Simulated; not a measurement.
## Run report: ZnO, geometry relaxation

- system: ZnO (P6₃mc, 4 atoms in the cell)
- method: DFT, PBE, plane-wave PAW, default files, scalar-relativistic, frozen cores, no spin polarisation

Its volume is 1.02 times that of the source entry. It belongs to a series of runs on one base structure; here: volume scaled by 1.02, ions relaxed. Figures and captions count atoms from 1; the log counts them from 0 in places.

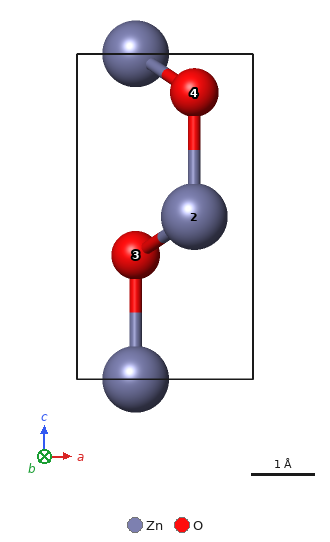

Figure 1. The input geometry (ball-and-stick view of the cell of the calculation, along the b axis; atoms are numbered from 1 in the order of the input). Near neighbours in the crystal (not all of them lie inside the picture): Zn has 4 O at 1.99 to 2.00 Å; O has 4 Zn at 1.99 to 2.00 Å.

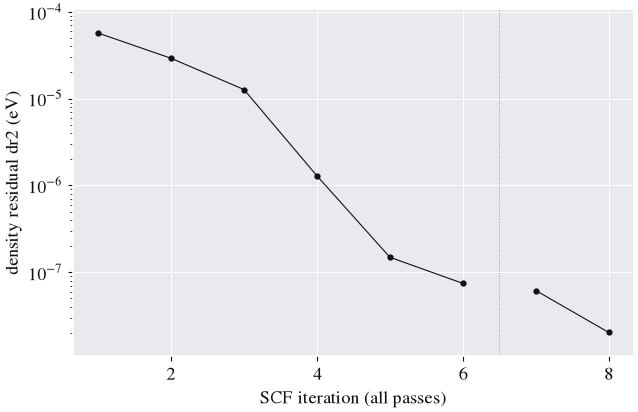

Figure 2. Convergence of the self-consistent field: density residual dr2 against the SCF iteration. The dotted lines part the SCF passes of the relaxation: geometry steps, rejected trials and re-solves on a re-selected basis. The passes take 6 and 2 iterations.

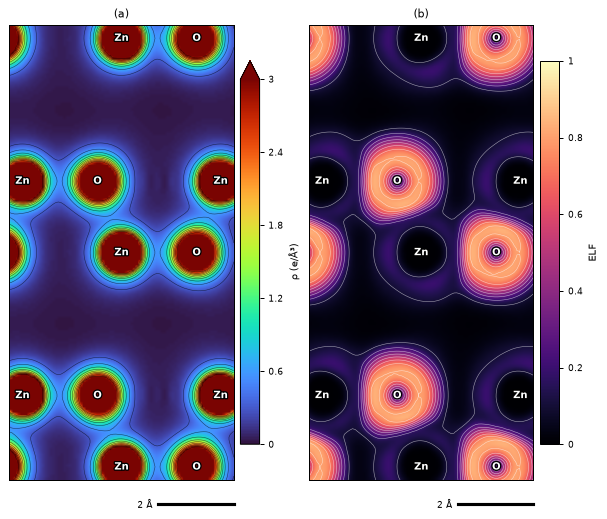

Figure 3. (a) valence charge density (pseudo); (b) ELF on the (110) plane of the conventional cell. Atoms in the plane: Zn and O. Zn–O (1.99 Å): ρ is about 0.58 e/Å³ halfway; the ELF is about 0.25 at the midpoint. Away from the nuclei the density in this plane falls to 0.02 e/Å³ at its lowest. The fields are those of the smooth PAW valence density.

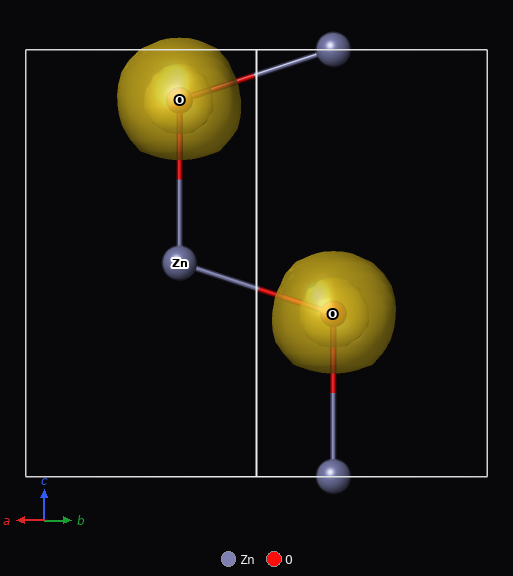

Figure 4. Isosurface of the ELF at 0.75 (yellow), seen along [110]. Core shells and regions of very low density are left out. Sticks mark near contacts. The outline is the cell set on symmetry axes. Along the contacts the grid gives the following. Zn–O (1.99 Å): the ELF is about 0.25 at the midpoint.

These pictures come from the run below.

### The input
```yaml
crystal:
  lattice:
    - [3.2709198325, 0.0, 0.0]
    - [-1.6354599162, 2.8326996687, 0.0]
    - [0.0, 0.0, 5.238263256]
  atoms:
    - { symbol: Zn, position: [0.3333333333, 0.6666666667, 0.0004799578] }
    - { symbol: Zn, position: [0.6666666667, 0.3333333333, 0.5004799578] }
    - { symbol: O, position: [0.3333333333, 0.6666666667, 0.3816200422] }
    - { symbol: O, position: [0.6666666667, 0.3333333333, 0.8816200422] }
kpoints:
  mp_grid: { grid: [11, 11, 6] }
scf:
  occupations: { method: fermi_dirac, width: 0.02 }
hamiltonian:
  xc: pbe
  pseudopotentials: { kind: paw, frozen_core: stored }
output:
  forces: true
  stress: true
  populations: true
  efg: { quadrupole_moments_barn: { Zn: 0.122, O: -0.02558 } }
  write_density: true
  write_potential: true
  elf: true
  volumetric_format: npy
relax:
  f_tol: 0.02
  max_steps: 60
```

Command:
```bash
dft run input.yaml --threads 1 --pin off --max-ram 3072MiB --backend cpu --events-out ev --progress --plain --runs-dir out
```

### The program's output
```
Warning: output.stress: scf.convergence.dr2_threshold = 1e-7 eV (the SCF's general default) is looser than the 4e-10 eV advised for a printed stress (1e-10 eV for each atom of the cell: 4). What an SCF threshold leaves in a stress goes as its square root, and in the free energy as the threshold itself, and one threshold admits the most on a small cell: of the crystals measured, under no hybrid functional and no lock of the moments, on runs that ended without the residual-converged pass, on stresses that held no estimate of that error, the worst erred by over 100 MPa in a component at 1e-7 eV an atom and by under 5 at 1e-10. Every solve of this run answers to scf.convergence.dr2_threshold, and the tensor of one is reported: a single SCF on the reported geometry and on this run's grids (its basis.xc_grid and basis.ecutrho_ratio typed), with scf.convergence.dr2_threshold at 4e-10 eV or tighter, prints it and tightens no other solve. Else set scf.convergence.dr2_threshold to 4e-10 eV or tighter. The threshold is an SCF's pass mark: one that does not reach it within its budget of iterations ends unconverged, or closes short of it on a stop that the run arms, and scf.convergence.dr2_threshold's page says what that costs each kind of run
Engine: dft, x86_64-unknown-linux-gnu
Pseudopotentials: kind: paw
Pseudopotential: Zn, paw, valence charge 12, recommended cutoff 420 eV (normal), Zn.paw
Pseudopotential: O, paw, valence charge 6, recommended cutoff 420 eV (normal), O.paw
Functional definition: PBE
  parameter kappa = 0.804
  parameter beta = 0.06672455060314922
  exchange = pbe_x(kappa = kappa, mu = beta*pi^2/3)
  correlation = pbe_c(beta = beta)
Crystal: 4 atoms, lattice volume = 48.535 Å³
Basis set: ecut = 420 eV, 965 PW (Γ), exchange–correlation on 48×48×72 points (8 copies of the dense FFT grid, shifted against one another)
Bands: 22, of which v1, the nominal top of the filled ones, is band 18 counted from 1 (17 counted from 0)
Symmetry: 12 space group operations
Space group: P63mc (ITA 186), of the structure as read, at distance tolerance 3.6e-5 Å
k-points: 64 of 726 (time reversal used)
Non-local potential: Zn, projectors of the file, l = 0: 2, l = 1: 2, l = 2: 3, l = 3: 1
Non-local potential: O, projectors of the file, l = 0: 2, l = 1: 2, l = 2: 1
PAW form: soft (Blöchl's): semilocal exchange-correlation on the pseudo side does not see the compensation charge
PAW one-centre angular grid: Zn, 590 points (default); XC on 64 Gauss nodes
PAW one-centre angular grid: O, 110 points (default); XC on 64 Gauss nodes
Initial density: superposition of atomic densities (neutral atoms: chi_scale 0, normalization atom), corrected by the library's trained network
Initial wavefunctions: pseudopotential atomic-orbital guess
Functional: x = pbe(κ = 0.804, μ = 0.2195149727645171), c = pbe(β = 0.06672455060314922)
SCF iter   1: F=—  HF=-7773.685877 eV  |F-HF|=—  |Δ(HF+E_count)|=         —  Δρ=6.28e-4  dr2=5.68e-5  ethr=1.77e-3  ⟨swp⟩=6.0  Hψ=6213  notcnv=0
preconditioner: auto → Resta (q_TF=auto, 2.596 Å⁻¹)  ε∞=7.5  [insulator: Δε(μ)=0.777 eV  Ē_g=12.561 eV  σ=0.020 eV  W_gap=1.00  n_scr=22 (ndim 8)  ℏωp=32.0 eV  f_vac=0.041  D(μ)=0.00/eV (n_scr^D=0)  ε∞_Penn≈7.5]
SCF iter   2: F=—  HF=-7773.687367 eV  |F-HF|=—  |Δ(HF+E_count)|=   1.49e-3  Δρ=4.18e-4  dr2=2.91e-5  ethr=1.58e-7  ⟨swp⟩=3.0  Hψ=3882  notcnv=0
SCF iter   3: F=—  HF=-7773.687434 eV  |F-HF|=—  |Δ(HF+E_count)|=   6.62e-5  Δρ=2.46e-4  dr2=1.27e-5  ethr=8.08e-8  ⟨swp⟩=2.0  Hψ=2432  notcnv=0
iter 4 did not close the SCF: its close was put off for the readings that it lacked (scf_convergence_deferred on its scf_iter line)
SCF iter   4: F=-7773.687484 eV  HF=-7773.687482 eV  |F-HF|=1.45e-6  |Δ(HF+E_count)|=   4.86e-5  Δρ=6.55e-5  dr2=1.29e-6  ethr=3.52e-8  ⟨swp⟩=2.0  Hψ=2455  notcnv=0
iter 5 did not close the SCF: its close was put off for the readings that it lacked (scf_convergence_deferred on its scf_iter line)
SCF iter   5: F=-7773.687484 eV  HF=-7773.687484 eV  |F-HF|=1.69e-7  |Δ(HF+E_count)|=   2.11e-6  Δρ=2.07e-5  dr2=1.49e-7  ethr=3.57e-9  ⟨swp⟩=2.0  Hψ=2480  notcnv=0
SCF iter   6: F=-7773.687485 eV  HF=-7773.687485 eV  |F-HF|=1.65e-8  |Δ(HF+E_count)|=   3.05e-7  Δρ=1.40e-5  dr2=7.46e-8  ethr=4.13e-10  ⟨swp⟩=5.5  Hψ=9052  notcnv=0
SCF 1 converged in 6 iterations: F = -7773.687485 eV  dr2 = 7.46e-8
  greatest PAW one-centre occupation: 0.987 electrons in one spin orbital (limit 2), on the Zn atom at site 1 (counted from 0), in its partial waves of l = 2
relax step   1: F+E_penalty+E_count = -7773.68748461 eV  Δ(F+E_penalty+E_count) = +0.000e0 eV  max|allowed force component| = 1.843e-3 eV/Å  Δτ_max = 0.0000 Å  (6 SCF iters, dr2 threshold 1.00e-5 eV, accepted)
Initial density: handed on by an earlier stage of this run
Initial wavefunctions: those handed on with the density
iter 1 solved again at ethr=1.70e-10 eV; its pass at ethr=3.10e-3 eV (dr2=6.13e-8 eV) is discarded
SCF iter   1: F=—  HF=-7773.687453 eV  |F-HF|=—  |Δ(HF+E_count)|=         —  Δρ=1.48e-5  dr2=6.17e-8  ethr=1.70e-10  ⟨swp⟩=1.3  Hψ=4532  notcnv=0
preconditioner: auto → Resta (q_TF=auto, 2.596 Å⁻¹)  ε∞=7.5  [insulator: Δε(μ)=0.777 eV  Ē_g=12.558 eV  σ=0.020 eV  W_gap=1.00  n_scr=22 (ndim 8)  ℏωp=32.0 eV  f_vac=0.040  D(μ)=0.00/eV (n_scr^D=0)  ε∞_Penn≈7.5]
SCF iter   2: F=-7773.687485 eV  HF=-7773.687485 eV  |F-HF|=2.67e-8  |Δ(HF+E_count)|=   3.18e-5  Δρ=8.00e-6  dr2=2.03e-8  ethr=1.70e-10  ⟨swp⟩=9.0  Hψ=10537  notcnv=0
SCF 2 converged in 2 iterations: F = -7773.687485 eV  dr2 = 2.03e-8
relax step   2: F+E_penalty+E_count = -7773.68748464 eV  Δ(F+E_penalty+E_count) = -3.582e-8 eV  max|allowed force component| = 1.844e-3 eV/Å  Δτ_max = 0.0000 Å  (2 SCF iters, accepted)
NSCF: frozen V_eff on 64 k-points
the band table was solved once a step of the walk had ended and its energy, with any forces and stress, was formed, with the checks that follow a solve (6207 applications of the Hamiltonian). They found nothing against the state; the energy, forces and stress were not computed again (output.eigenvalues in the input reference)
SCF converged after 2 iterations
Free energy (F): -7773.687485 eV
Harris-Foulkes:  -7773.687485 eV  (|F-HF|=2.67e-8)
Internal energy: -7773.687485 eV  (E = F + TS)
E sigma→0 (E₀):  -7773.687485 eV
Fermi energy:    7.331123 eV
--- Per-component energies (eV) ---
  E_band       = 57.438438
  E_kinetic    = 610.889892
  E_local      = -4032.832558  (includes V_loc(G=0)·N_el)
  E_nonlocal   = 1335.338569
  E_hartree    = 1656.605132
  E_xc         = -419.629623
  E_vxc        = -289.413418  (∫ρ·V_xc dr)
  E_paw        = -3980.630896  (= ΣΔE_a)
  E_vpaw       = -879.762333  (= ΣTr[D̂ρ^β])
  E_aug_tail   = 0.004170  (compensation charges beyond the density's cutoff)
  E_ewald      = -2943.432169
  E_smearing   = -0.000000  (= −TS)
  E_closure    = 0.000000  (closes the sum)
  Σ components = -7773.687485   (vs F -7773.687485, Δ=0.00e0)
--- Forces (eV/Å), atoms counted from 1 ---
  atom   1  Zn    -0.00000000    -0.00000000     0.00183797
  atom   2  Zn     0.00000000     0.00000000     0.00183797
  atom   3  O      0.00000000     0.00000000    -0.00184979
  atom   4  O     -0.00000000    -0.00000000    -0.00184979
  max |Σ_I F_I| component: 2.36e-5 eV/Å
--- Stress (GPa, compression-positive) ---
        1.829968       0.000000      -0.000000
        0.000000       1.829968       0.000000
       -0.000000       0.000000       2.616034
  P = ⅓ Tr σ = 2.0920 GPa (20.920 kbar)
--- PAW observables at the nuclei: V_zz in 10²¹ V/m², potentials from the cell's mean, atoms counted from 1 ---
  atom   1  Zn V_zz =    +0.513987   η = 0.0000   by run symmetry: allowed   C_q = +1.5162 MHz
            electrostatic potential = -3944.655272 V   contact ρ = none
  atom   2  Zn V_zz =    +0.513987   η = 0.0000   by run symmetry: allowed   C_q = +1.5162 MHz
            electrostatic potential = -3944.655272 V   contact ρ = none
  atom   3  O  V_zz =    -0.292733   η = 0.0000   by run symmetry: allowed   C_q = +0.1811 MHz
            electrostatic potential = -623.554208 V   contact ρ = none
  atom   4  O  V_zz =    -0.292733   η = 0.0000   by run symmetry: allowed   C_q = +0.1811 MHz
            electrostatic potential = -623.554208 V   contact ρ = none
--- Band table (eV; the first three rows and the last of 64) ---
  k-point 0: bands = ["-10.9861", "-10.2837", "1.3179", "1.3179", "1.3860", "1.4852", "1.5003", "1.5003", "2.4403", "2.4403", "2.6433", "2.6433", "2.9179", "6.1627", "6.1627", "6.8535", "6.9327", "6.9327", "7.7095", "12.0773", "15.1273", "19.7025"]
  k-point 1: bands = ["-10.9414", "-10.3332", "1.3242", "1.3242", "1.3378", "1.3534", "1.4814", "1.4814", "2.4590", "2.4590", "2.6355", "2.6355", "3.2373", "6.2155", "6.2155", "6.2976", "6.8824", "6.8824", "8.3551", "11.8517", "15.3303", "19.7062"]
  k-point 2: bands = ["-10.8175", "-10.4665", "1.1875", "1.2307", "1.3454", "1.3454", "1.4353", "1.4353", "2.5067", "2.5067", "2.6094", "2.6094", "3.9258", "5.5142", "6.3587", "6.3587", "6.7443", "6.7443", "9.3518", "11.2360", "15.9399", "18.3914"]
  k-point 63: bands = ["-10.1646", "-10.1646", "1.2810", "1.2810", "1.5812", "1.5812", "2.0223", "2.0223", "2.4773", "2.4773", "2.9216", "2.9216", "3.2783", "3.2783", "4.3831", "4.3831", "5.7480", "5.7480", "14.3370", "14.3370", "15.2649", "15.2649"]
--- Relaxed structure (2 steps of the walk, 2 accepted, 0 SCFs on fresh bases) ---
  F+E_penalty+E_count = -7773.68748464 eV   max|allowed force component| = 1.844e-3 eV/Å
  atoms:
    - { symbol: Zn, position: [0.3333333333333333, 0.6666666666666666, 0.00047995779999999993] }
    - { symbol: Zn, position: [0.6666666666666665, 0.3333333333333333, 0.5004799578] }
    - { symbol: O, position: [0.3333333333333333, 0.6666666666666666, 0.3816200422] }
    - { symbol: O, position: [0.6666666666666665, 0.3333333333333333, 0.8816200421999999] }
--- Löwdin populations: 4 sites ---
  site symbol       q [e]
     0     Zn     10.5787
     1     Zn     10.5787
     2      O      7.2492
     3      O      7.2492
  spilling = 0.009565 (of n_electrons = 36.000000)
```

### File rho_z.tsv
```
# z_ang	rho[e/angstrom^3]
# format = dft-planar-average/11
# lattice	3.270919833	-0.000000000	0.000000000
# lattice	-1.635459916	2.832699669	0.000000000
# lattice	0.000000000	0.000000000	5.238263256
# sites	4
# site	30	0.000000000	1.888466446	0.002514145
# site	30	1.635459916	0.944233223	2.621645773
# site	8	0.000000000	1.888466446	1.999026245
# site	8	1.635459916	0.944233223	4.618157873
0.000000	1.911968e0
0.145507	1.543614e0
0.291015	9.240693e-1
0.436522	4.777385e-1
0.582029	2.618875e-1
0.727537	1.681006e-1
0.873044	1.291794e-1
1.018551	1.249738e-1
1.164059	1.501828e-1
1.309566	2.089419e-1
1.455073	3.151505e-1
1.600580	4.800177e-1
1.746088	6.758393e-1
1.891595	8.483407e-1
2.037102	9.688199e-1
2.182610	1.087202e0
2.328117	1.338456e0
2.473624	1.736625e0
2.619132	1.911968e0
2.764639	1.543614e0
2.910146	9.240693e-1
3.055654	4.777385e-1
3.201161	2.618875e-1
3.346668	1.681006e-1
3.492176	1.291794e-1
3.637683	1.249738e-1
3.783190	1.501828e-1
3.928697	2.089419e-1
4.074205	3.151505e-1
4.219712	4.800177e-1
4.365219	6.758393e-1
4.510727	8.483407e-1
4.656234	9.688199e-1
4.801741	1.087202e0
4.947249	1.338456e0
5.092756	1.736625e0
```

### File v_z.tsv
```
# z_ang	v_es[eV]	v_tot[eV]
# format = dft-planar-average/11
# xc	pbe
# density_cutoff_ev	1680
# datasets	Zn=:simpson_from_first_knot:soft	O=:simpson_from_first_knot:soft
# lattice	3.270919833	-0.000000000	0.000000000
# lattice	-1.635459916	2.832699669	0.000000000
# lattice	0.000000000	0.000000000	5.238263256
# sites	4
# site	30	0.000000000	1.888466446	0.002514145
# site	30	1.635459916	0.944233223	2.621645773
# site	8	0.000000000	1.888466446	1.999026245
# site	8	1.635459916	0.944233223	4.618157873
0.000000	-8.905557e-1	-1.414876e1
0.145507	3.158086e-1	-1.210340e1
0.291015	1.468813e0	-9.905989e0
0.436522	3.085295e0	-7.003682e0
0.582029	4.986118e0	-3.776081e0
0.727537	7.043152e0	-5.351110e-1
0.873044	8.882619e0	1.684858e0
1.018551	9.980454e0	2.685427e0
1.164059	1.037367e1	2.961998e0
1.309566	1.011838e1	1.994516e0
1.455073	8.551956e0	-5.512665e-1
1.600580	6.371234e0	-3.790601e0
1.746088	3.816913e0	-7.324282e0
1.891595	1.024065e0	-1.097856e1
2.037102	-1.205220e0	-1.403766e1
2.182610	-2.472515e0	-1.598580e1
2.328117	-2.756941e0	-1.661936e1
2.473624	-2.195223e0	-1.595605e1
2.619132	-8.905557e-1	-1.414876e1
2.764639	3.158086e-1	-1.210340e1
2.910146	1.468813e0	-9.905989e0
3.055654	3.085295e0	-7.003682e0
3.201161	4.986118e0	-3.776081e0
3.346668	7.043152e0	-5.351110e-1
3.492176	8.882619e0	1.684858e0
3.637683	9.980454e0	2.685427e0
3.783190	1.037367e1	2.961998e0
3.928697	1.011838e1	1.994516e0
4.074205	8.551956e0	-5.512665e-1
4.219712	6.371234e0	-3.790601e0
4.365219	3.816913e0	-7.324282e0
4.510727	1.024065e0	-1.097856e1
4.656234	-1.205220e0	-1.403766e1
4.801741	-2.472515e0	-1.598580e1
4.947249	-2.756941e0	-1.661936e1
5.092756	-2.195223e0	-1.595605e1
```

### Trajectory as extended XYZ (Å, eV, eV/Å), 2 frames, from step=1 to step=2
```
4
Lattice="3.2709 0.0000 0.0000 -1.6355 2.8327 0.0000 0.0000 0.0000 5.2383" Properties=species:S:1:pos:R:3:forces:R:3 step=1 energy=-7773.68749
Zn    0.0000    1.8885    0.0025    0.0000   0.0000   0.0018
Zn    1.6355    0.9442    2.6216    0.0000   0.0000   0.0018
O     0.0000    1.8885    1.9990    0.0000   0.0000  -0.0019
O     1.6355    0.9442    4.6182    0.0000   0.0000  -0.0019
4
Lattice="3.2709 0.0000 0.0000 -1.6355 2.8327 0.0000 0.0000 0.0000 5.2383" Properties=species:S:1:pos:R:3:forces:R:3 step=2 energy=-7773.68749
Zn    0.0000    1.8885    0.0025    0.0000   0.0000   0.0018
Zn    1.6355    0.9442    2.6216    0.0000   0.0000   0.0018
O     0.0000    1.8885    1.9990    0.0000   0.0000  -0.0019
O     1.6355    0.9442    4.6182    0.0000   0.0000  -0.0019
```

### Key numbers

- outcome: converged
- space group (tolerance 0.01 Å): P6₃mc (186)
- electrons treated: 36
- free energy: −7773.6875 eV
- Fermi energy: 7.331 eV
- gap on the k-point mesh: 0.78 eV
- pressure: 2.09 GPa
- final volume: 48.54 Å³
- field gradient V_zz (10²¹ V/m²): Zn 0.51, Zn 0.51, O −0.29, O −0.29
- largest force (length of the vector) at the end, held atoms and coordinates included: 0.002 eV/Å
- final cell: a = 3.271 Å, b = 3.271 Å, c = 5.238 Å, α = 90.00°, β = 90.00°, γ = 120.00°
- hardware: 1 thread of Intel Xeon @ 2.50GHz (Skylake/Cascade Lake), 189 GiB of memory available, shared host
- wall time: 27 s
- peak memory: 0.41 GiB

Warnings of the run: the SCF threshold is looser than advised for the printed stress.
